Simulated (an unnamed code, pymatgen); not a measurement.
# Lattice constants of BaZnF₄: measured and computed

BaZnF₄ (space group Cmc2₁, No. 36), a = 4.204 Å, b = 14.573 Å and c = 5.848 Å, as measured (doi:10.1107/S0108768109027177). The cell and the atoms were relaxed at zero pressure with five functionals in the unnamed code.

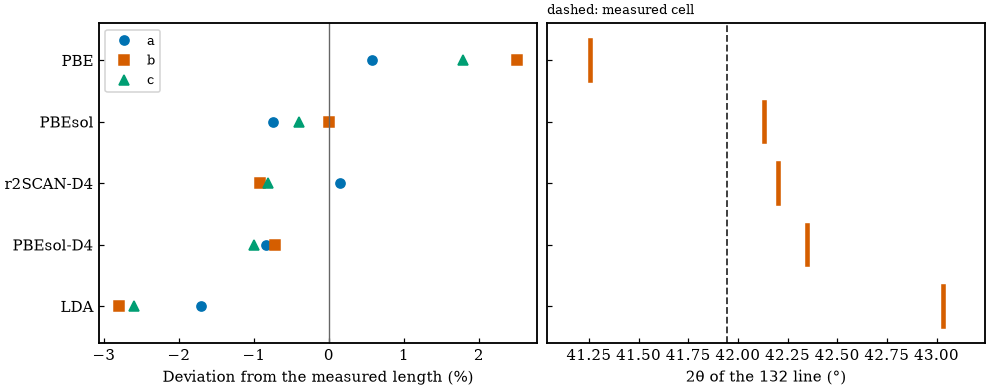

PBEsol comes closest to the measured volume (−1.1 %); LDA gives the smallest cell (−6.9 %) and PBE the largest (+4.9 %). LDA, PBEsol and PBE follow in their usual order: LDA binds most strongly, PBE least. The dispersion correction in PBEsol-D4 makes the cell's volume 1.4 % smaller than with PBEsol alone. In a powder pattern that matters: with Cu Kα₁ radiation (1.5406 Å) the (132) line stands at 41.95° for the measured cell and between 41.25° and 43.03° for the computed ones. The computed cells leave out thermal expansion and zero-point motion, which usually make a real cell slightly larger; it was measured at 290 K.

| functional | a (Å) | b (Å) | c (Å) | volume (%) |
| --- | --- | --- | --- | --- |
| measured | 4.204 | 14.573 | 5.848 |  |
| LDA | 4.132 | 14.165 | 5.696 | −6.9 |
| PBEsol-D4 | 4.169 | 14.469 | 5.790 | −2.5 |
| r2SCAN-D4 | 4.210 | 14.439 | 5.801 | −1.6 |
| PBEsol | 4.172 | 14.573 | 5.825 | −1.1 |
| PBE | 4.228 | 14.939 | 5.953 | +4.9 |

Measured cost of the runs behind these results (BaZnF4), all on 4 threads of Arm Neoverse N1, shared host:

| program | run | level | atoms | k-mesh | cutoff | wall time |
| --- | --- | --- | --- | --- | --- | --- |
| pymatgen | X-ray powder pattern | – | – | – | – | 2.4 s |
| unnamed code | cell relaxation | PBEsol | 12 | 7×7×5 | 420 eV | 5.3 min |
| unnamed code | cell relaxation | PBEsol-D4 | 12 | 7×7×5 | 420 eV | 5 min |
| unnamed code | cell relaxation | r2SCAN-D4 | 12 | 7×7×5 | 500 eV | 6.8 min |
| unnamed code | cell relaxation | LDA | 12 | 7×7×5 | 420 eV | 6.2 min |
| unnamed code | cell relaxation | PBE | 12 | 7×7×5 | 420 eV | 5.9 min |
